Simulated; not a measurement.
# H_i (bond centre, by Br) in KBr (Fm-3m), charge 0, part 2 of 3

Aim: the structure, spin and electronic states of H_i (bond centre, by Br) in KBr (Fm-3m) with charge 0. The model is a cell of 54 host atoms with 1 H put in.

Plane-wave PAW DFT, PBEsol; relaxation and single points of a defect supercell.

So far: Set-up; Geometry, PBEsol.

### 2. Geometry, PBEsol (continued)

Level of this step: plane-wave PAW DFT, PBEsol; relaxation of all atoms of a defect supercell; PAW set soft_1.

The steps of the relaxation:

| step | energy less that of the first step (eV) | largest force component (eV/Å) |
| --- | --- | --- |
| 1 | 0.0000 | 4.5346 |
| 2 | -1.0486 | 2.3454 |
| 3 | -1.6936 | 1.0284 |
| 4 | -1.9446 | 0.2134 |
| 5 | -2.0249 | 0.1519 |
| 6 | -2.0758 | 0.1712 |
| 7 | -2.1233 | 0.1512 |
| 8 | -2.1749 | 0.1573 |
| 9 | -2.2296 | 0.1590 |
| 10 | -2.2860 | 0.1291 |
| 11 | -2.3379 | 0.0970 |
| 12 | -2.3771 | 0.0690 |
| 13 | -2.3925 | 0.0620 |
| 14 | -2.3984 | 0.0810 |
| 15 | -2.4089 | 0.0133 |
| 16 | -2.4089 | 0.0134 |
| 17 | -2.4109 | 0.0174 |
| 18 | -2.4117 | 0.0044 |
| 19 | -2.4117 | 0.0026 |

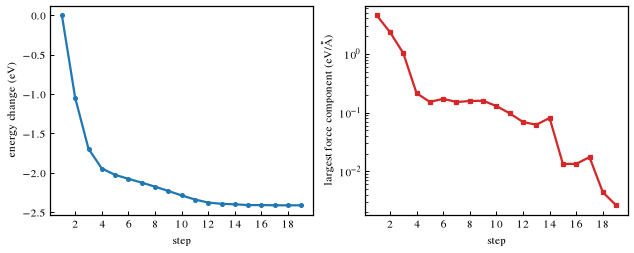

Energy and largest force along the relaxation.

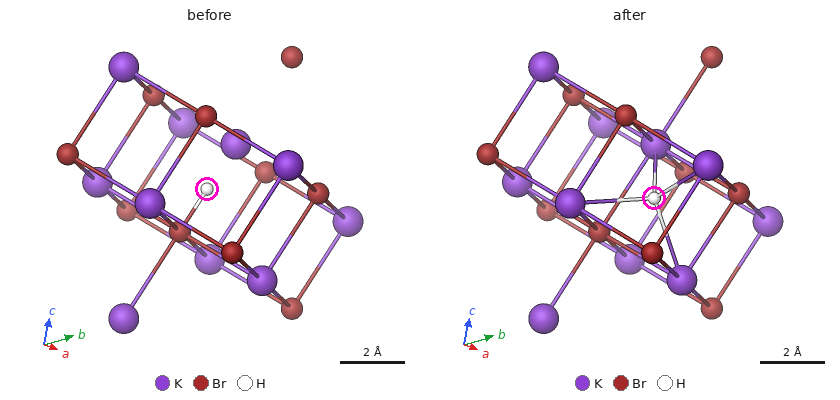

Before and after: the atoms that start within 5 Å of the centre. H55, which moves most, is ringed if it is among them. Bonds to atoms that aren't drawn are left out.

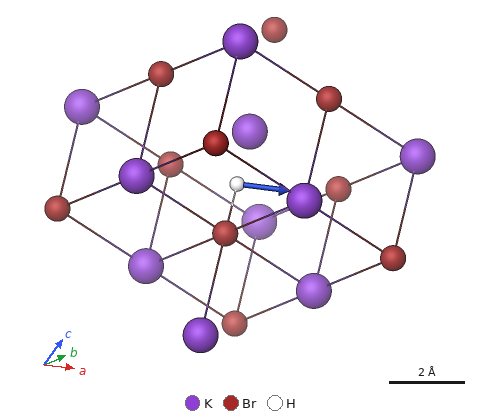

Displacements in the relaxation from the typed sites near the centre, scaled, the mean shift taken out; the longest in the cell stands for 2.29 Å. Bonds to atoms that aren't drawn are left out.

The atoms that moved most (Å, from the sites as typed, ahead of the random displacement, the mean shift of all atoms taken out):

| atom | dx | dy | dz | length |
| --- | --- | --- | --- | --- |
| H55 | 0.053 | 1.615 | 1.616 | 2.285 |
| Br28 | -0.019 | -0.047 | -0.047 | 0.069 |
| Br30 | 0.014 | -0.015 | -0.045 | 0.049 |
| Br34 | 0.014 | -0.044 | -0.015 | 0.049 |
| K21 | -0.001 | -0.038 | -0.030 | 0.049 |
| K25 | -0.001 | -0.030 | -0.038 | 0.048 |
| K33 | -0.001 | -0.038 | -0.030 | 0.048 |
| K29 | -0.001 | -0.030 | -0.038 | 0.048 |

The largest force component ends at 0.0026 eV/Å, within the tolerance of 0.02 eV/Å. The energy fell by 2.41 eV, counted from the randomly displaced start.

Neighbours of H55 at the end:

| atom | distance (Å) |
| --- | --- |
| K53 | 2.818 |
| K51 | 2.830 |
| K47 | 2.831 |
| K35 | 2.832 |
| Br46 | 2.856 |
| Br34 | 2.857 |
| Br30 | 2.859 |
| Br28 | 2.879 |

### 3. Levels and charges at this geometry

Defect states can disperse in a cell of this size, so the energy is taken again at a 2×2×2 shifted mesh, on the relaxed structure. This run also reports how far each state near the gap is spread, and the spin density at the nuclei.

The sampling is now a 2×2×2 shifted mesh.

Contents of q0_M1.point/input.yaml:

```yaml
crystal:
  checkpoint: "../q0_M1.relax.run"
  host: checkpoint
basis:
  ecutwfc: 420
  xc_grid: 2
hamiltonian:
  xc: pbesol
  pseudopotentials: { kind: paw, paw: { folder: soft_1 }, xc_functional: pbe }
kpoints:
  mp_grid: { grid: [2, 2, 2], shift: [0.5, 0.5, 0.5] }
magnetization:
  spin_polarized: true
  initial_magnetization: 1
  spin_locking: { lock_magnetization: hard }
scf:
  occupations: { method: fermi_dirac, width: 0.01 }
  max_iter: 100
output:
  forces: true
  eigenvalues: true
  charged_corrections:
    epsilon: 2.62
    static_epsilon: 5.31
    defect_position: [0.419058, 0.580942, 0.580942]
  eigenstates: { localisation: true }
  populations: true
  efg: {}
  band_densities: [{ bands: [v1, v1] }, { bands: [c1, c1] }]
  write_density: true
  write_potential: true
  volumetric_format: npy
checkpoint:
  read: "../q0_M1.relax.run"
  write: "../q0_M1.point.run"
  compress: false
  write_wavefunctions: false
  write_every: 100000
```

Run with:

```
> dft run input.yaml --threads 8 --pin off --max-ram 15073MiB --backend cpu --events-out ev --progress --plain --runs-dir out
```

Numbers of over 12 decimals in the logs are rounded to 6 here.

The log of the run:

```text
[...]
crystal.checkpoint: the structure is that of <dir>, a `relax` run, at its step 19: its result, under pbesol at a charge of 0 e; 55 atoms read, 0 with a starting moment; crystal.structure_sha256 for this input is
[...]
Crystal: 55 atoms, lattice volume = 1896.768 Å³
Basis set: ecut = 420 eV, 37117 PW (Γ), exchange–correlation on 192×192×192 points (8 copies of the dense FFT grid, shifted against one another)
Bands: 272, of which v1, the nominal top of the filled ones, is band 217 counted from 1 (216 counted from 0)
Symmetry: 1 space group operations
[...]
k-points: 4 of 8 (time reversal used)
[...]
Stability of the state it starts from, as read at its close in the collinear treatment: not read negative (Ritz values of 1 − χ₀K, real part plus size of imaginary part, from 0.88 to 1.2, by its mixing steps under no symmetry); [...]
Starting moments: Σ|m| = 1 μB on 55 of 55 sites; this step starts from the density that it was given
[...]
iter 1 solved again at ethr=6.16e-8 eV; its pass at ethr=3.10e-3 eV (dr2=2.67e-4 eV) is discarded
[...]
SCF iter   5: F=-114925.371432 eV  HF=-114925.371432 eV  |F-HF|=1.01e-8  |Δ(HF+E_count)|=   2.70e-7  Δρ=2.43e-7 (↑2.37e-7 ↓2.43e-7)  dr2=5.59e-9  dr2_m=1.24e-10  M=1.000 μB ∫|m|=1.054 μB  ethr=2.31e-11  ⟨swp⟩=25.4  Hψ=17792  notcnv=0
SCF 1 converged in 5 iterations: F = -114925.371432 eV  dr2 = 5.59e-9
[...]
SCF converged after 5 iterations
Magnetization: 1.0000 μB (217.0000 up, 216.0000 down)
Absolute magnetization: 1.0507 μB (∫|ρ↑−ρ↓|, with the PAW one-centre terms)
[...]
Per-site moments (μB) at R_I (Å): [(-6.29239650460313e-8, 1.350484), (9.563058800770645e-5, 1.348807), (1.253075354839648e-7, 1.350269), [... 52 left out ...]
Free energy (F): -114925.371432 eV
[...]
Internal energy: -114925.371432 eV  (E = F + TS)
E sigma→0 (E₀):  -114925.371432 eV
Fermi energy:    3.071597 (↑ 3.921285, ↓ 2.580518) eV
[...]
--- Forces (eV/Å), atoms counted from 1 ---
  atom   1  K      0.00010920     0.00015615     0.00002480
  atom   2  Br     0.00031723     0.00031993     0.00031782
  [... 9 atoms left out ...]
  atom  12  Br    -0.00014831     0.00022830     0.00022290
  [... 15 atoms left out ...]
  atom  28  Br     0.00110811     0.00013784     0.00030303
  atom  29  K     -0.00018697    -0.00017382    -0.00127367
  atom  30  Br     0.00203330     0.00189515    -0.00140797
  [... 2 atoms left out ...]
  atom  33  K     -0.00007024    -0.00117043    -0.00014817
  atom  34  Br     0.00183352    -0.00134636     0.00191120
  atom  35  K     -0.00080404    -0.00019033     0.00014545
  [... 11 atoms left out ...]
  atom  47  K     -0.00022272    -0.00015336     0.00004282
  [... 3 atoms left out ...]
  atom  51  K      0.00033901     0.00012297    -0.00035965
  [... 3 atoms left out ...]
  atom  55  H     -0.00133145    -0.00143517    -0.00164827
  max |Σ_I F_I| component: 3.88e-6 eV/Å
--- PAW observables at the nuclei: V_zz in 10²¹ V/m², potentials from the cell's mean, atoms counted from 1 ---
  [... 22 lines on atoms farther from the defect left out ...]
  atom  12  Br V_zz =    -0.017163   η = 0.4353   by run symmetry: allowed
            electrostatic potential = -4904.839146 V   contact ρ = 300925.261837 e/Å³   contact ρ_s (e/Å³): all electrons -0.000683, valence -0.000682
  [... 30 lines on atoms farther from the defect left out ...]
  atom  28  Br V_zz =    +2.665867   η = 0.0010   by run symmetry: allowed
[...]
atom  29  K  V_zz =    -0.021388   η = 0.4705   by run symmetry: allowed
[...]
atom  30  Br V_zz =    +2.851250   η = 0.0065   by run symmetry: allowed
[...]
atom  33  K  V_zz =    -0.021078   η = 0.4902   by run symmetry: allowed
[...]
atom  34  Br V_zz =    +2.871487   η = 0.0061   by run symmetry: allowed
[...]
atom  35  K  V_zz =    -0.250826   η = 0.0047   by run symmetry: allowed
[...]
atom  47  K  V_zz =    -0.250797   η = 0.0035   by run symmetry: allowed
[...]
atom  51  K  V_zz =    -0.251265   η = 0.0056   by run symmetry: allowed
[...]
atom  55  H  V_zz =    +0.003876   η = 0.1664   by run symmetry: allowed
[...]
--- Band table (eV; the first three rows and the last of 8) ---
[...]
[... further k-points left out ...]
--- Löwdin populations: 55 sites ---
  site symbol       q [e]    m [muB]
     0      K      8.2819     0.0000
     1     Br      7.6622     0.0001
  [... 9 atoms left out ...]
    11     Br      7.6618     0.0000
  [... 15 atoms left out ...]
    27     Br      7.6341     0.0486
    28      K      8.2818     0.0005
    29     Br      7.6325     0.0510
  [... 2 atoms left out ...]
    32      K      8.2818     0.0005
    33     Br      7.6324     0.0513
    34      K      8.2838     0.0010
  [... 11 atoms left out ...]
    46      K      8.2838     0.0010
  [... 3 atoms left out ...]
    50      K      8.2838     0.0010
  [... 3 atoms left out ...]
    54      H      1.1111     0.7699
  spilling = 0.003497 (of n_electrons = 433.000000)
--- Band densities, each state counted as filled ---
  window                                       electrons  max residual (eV)  cut levels
  bands: [v1, v1]                    1.000000 + 1.000000             2.7e-4           0
  bands: [c1, c1]                    1.000000 + 1.000000             3.3e-4           0
```

Elapsed: 2.3 min, on 8 threads of Arm Neoverse V2, shared host; peak memory 11 GiB.

Under PBEsol at a 2×2×2 shifted mesh the largest force component on this structure is 0.00 eV/Å.

States next to the filling edge at the first k-point, on the run's own zero (eigenstates.tsv). The participation number counts the atoms that a state is spread over, of 55; bands count from 0.

| spin | band | energy (eV) | occupation | participation | largest share on | share |
| --- | --- | --- | --- | --- | --- | --- |
| down | 210 | 0.932 | 1.00 | 25.5 | Br12 | 0.05 |
| down | 211 | 0.962 | 1.00 | 30.1 | Br20 | 0.04 |
| down | 212 | 0.962 | 1.00 | 30.1 | Br4 | 0.04 |
| down | 213 | 1.034 | 1.00 | 30.3 | Br54 | 0.04 |
| down | 214 | 1.123 | 1.00 | 29.7 | Br54 | 0.04 |
| down | 215 | 1.123 | 1.00 | 29.7 | Br54 | 0.04 |
| down | 216 | 4.033 | 0.00 | 2.4 | H55 | 0.63 |
| down | 217 | 5.759 | 0.00 | 54.2 | K17 | 0.02 |
| down | 218 | 6.796 | 0.00 | 53.8 | Br18 | 0.02 |
| down | 219 | 7.144 | 0.00 | 53.5 | K3 | 0.02 |
| down | 220 | 7.144 | 0.00 | 53.5 | K7 | 0.02 |
| up | 211 | 0.959 | 1.00 | 28.4 | Br50 | 0.05 |
| up | 212 | 0.959 | 1.00 | 28.4 | Br4 | 0.06 |
| up | 213 | 1.028 | 1.00 | 29.7 | Br54 | 0.04 |
| up | 214 | 1.119 | 1.00 | 29.3 | Br54 | 0.04 |
| up | 215 | 1.119 | 1.00 | 29.3 | Br54 | 0.04 |
| up | 216 | 2.078 | 1.00 | 4.3 | H55 | 0.41 |
| up | 217 | 5.730 | 0.00 | 53.8 | K17 | 0.02 |
| up | 218 | 6.789 | 0.00 | 53.9 | K5 | 0.02 |
| up | 219 | 7.141 | 0.00 | 53.6 | K25 | 0.02 |
| up | 220 | 7.141 | 0.00 | 53.6 | K21 | 0.02 |
| up | 221 | 7.167 | 0.00 | 52.1 | Br54 | 0.02 |

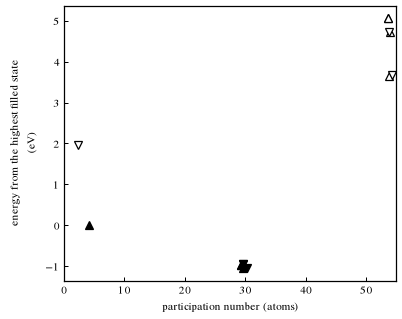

States next to the filling edge at the first k-point: energy against spread. Filled marks are occupied, open marks empty; triangles up and down are the spins.

Under PBEsol at the first k-point of a 2×2×2 shifted mesh, the highest filled state is spin up, spread over 4 of 55 atoms, and the lowest empty one, 1.95 eV above it, is spin down, spread over 2 of 55 atoms.

Valence electrons by atom (Löwdin), nearest atoms first, with the excess over far atoms of the same element, which can also hold differences between inequivalent host sites (the log counts sites from 0):

| atom | distance from the centre (Å) | electrons | excess |
| --- | --- | --- | --- |
| Br28 | 1.61 | 7.634 | -0.028 |
| K35 | 1.67 | 8.284 | 0.002 |
| H55 | 2.28 | 1.111 | - |
| K47 | 3.60 | 8.284 | 0.002 |
| K51 | 3.61 | 8.284 | 0.002 |
| Br30 | 3.67 | 7.633 | -0.029 |
| K29 | 3.68 | 8.282 | 0.000 |
| Br34 | 3.68 | 7.632 | -0.030 |

The largest moments in the atoms' spheres: H55 0.69, Br46 0.05, Br34 0.05, Br30 0.05, Br28 0.05, K53 0.00 μB.

Isotropic hyperfine couplings from the contact spin densities (Fermi contact term with core polarisation, no dipolar part), the largest:

| atom | isotope | distance from the centre (Å) | contact spin density (e/Å³) | A (MHz) |
| --- | --- | --- | --- | --- |
| H55 | 1H | 2.28 | 1.77 | 1174.8 |
| Br46 | 79Br | 4.88 | 0.618 | 102.8 |
| Br34 | 79Br | 3.68 | 0.616 | 102.5 |
| Br30 | 79Br | 3.67 | 0.612 | 102.0 |
| Br28 | 79Br | 1.61 | 0.580 | 96.6 |
| Br4 | 79Br | 6.79 | 0.00817 | 1.4 |
| Br8 | 79Br | 6.78 | 0.00814 | 1.4 |
| Br20 | 79Br | 7.50 | 0.00813 | 1.4 |
| Br22 | 79Br | 5.88 | 0.00789 | 1.3 |
| Br10 | 79Br | 4.94 | 0.00789 | 1.3 |

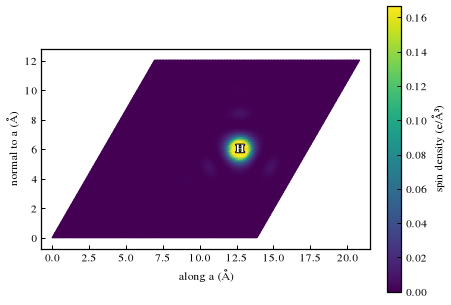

Spin density in the ac plane at fractional y = 0.581, through the centre, with atoms of H within 0.45 Å of it.

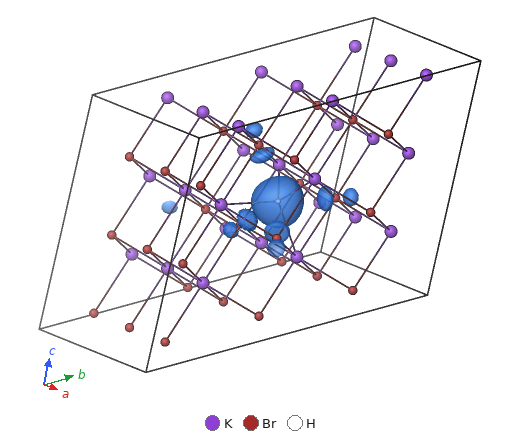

Surface of spin density = 0.016 e/Å³, which holds about 70 % of the integral of its size. H lies hidden behind other atoms in this view.

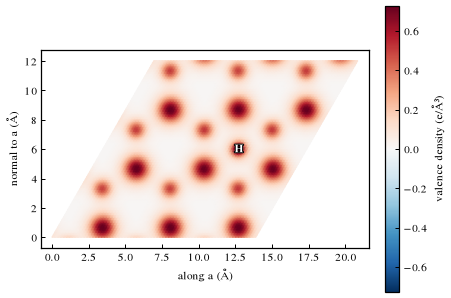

Valence density in the ac plane at fractional y = 0.581, through the centre, with atoms of H within 0.45 Å of it. It is the smooth field of the valence electrons, not physical close to the nuclei.

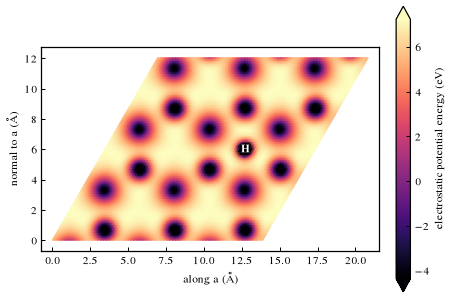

Electrostatic potential energy in the ac plane at fractional y = 0.581, through the centre, with atoms of H within 0.45 Å of it. With pseudopotentials it is smooth inside the atoms' cores, unlike the true potential.

(Continued in part 3 of 3.)

[Logs are printed without paths, hosts, clocks, repeated set-up lines and the standing remarks that a program may print on its own settings, such as how far it seeks lower states.]

[Hosts, paths, dates, database ids (printed as entryN), source tags and the programs' standing remarks are cut or masked in the printed files.]

[A defect's name tells the site on which it was built; relaxed atoms can leave that site.]

[For some hosts the program warned that the k-mesh of the response run may be too coarse for force constants and the static dielectric constant; such warnings are not shown here.]
